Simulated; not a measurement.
# ZrN: the cost of one run

Method: DFT PBE, scalar-relativistic, plane waves, PAW.

7 further runs of the same task are left out: 4 that didn't finish, 3 set aside as unsound or not needed.

### Step 1. The starting structure

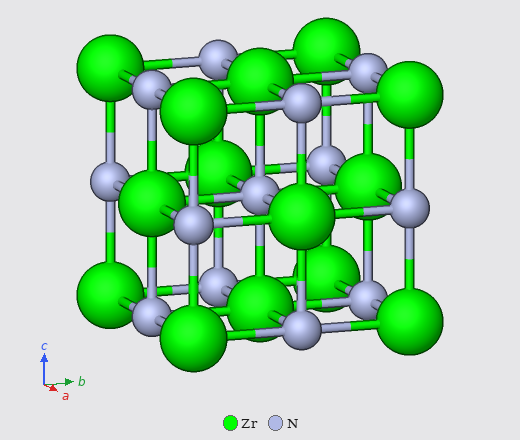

Start, viewed slightly off an axis; zirconium green, nitrogen light blue. Atoms on the faces are drawn again on the opposite ones. The cell drawn here is the conventional one.

Coordinates:

```
CELL_PARAMETERS angstrom
0.00000 -2.29733 -2.29733
0.00000 2.29733 -2.29733
4.59465 0.00000 0.00000
ATOMIC_POSITIONS crystal
Zr 0.50000 0.50000 0.50000
Zr 0.00000 0.00000 0.00000
N 0.50000 0.50000 0.00000
N 0.00000 0.00000 0.50000
```

It is built from the cell relaxed beforehand with the same method (12.12 Å³/atom).

### Step 2. The reference: the undisturbed cell on the scan's mesh

input.yaml reads:

```yaml
crystal:
  lattice:
    - [0.0, -2.2973258794, -2.2973258794]
    - [0.0, 2.2973258794, -2.2973258794]
    - [4.5946517588, 0.0, 0.0]
  atoms:
    - { symbol: Zr, position: [0.5, 0.5, 0.5] }
    - { symbol: Zr, position: [0.0, 1.0, 0.0] }
    - { symbol: "N", position: [0.5, 0.5, 0.0] }
    - { symbol: "N", position: [0.0, 0.0, 0.5] }
basis:
  ecutwfc: 420
kpoints:
  mp_grid: { grid: [18, 18, 14] }
hamiltonian:
  xc: pbe
scf:
  occupations: { method: gaussian, width: 0.15 }
output:
  forces: true
  stress: true
  eigenvalues: true
```

Command:

```sh
dft run input.yaml --threads 2 --pin off --max-ram 5120MiB --backend cpu --events-out ev --progress --plain --runs-dir out
```

**Question.** How long does this run take on 2 threads of Intel Xeon at 2.70GHz, shared host, and how much memory does it need?

About 10 s, with a peak of 0.64 GiB.
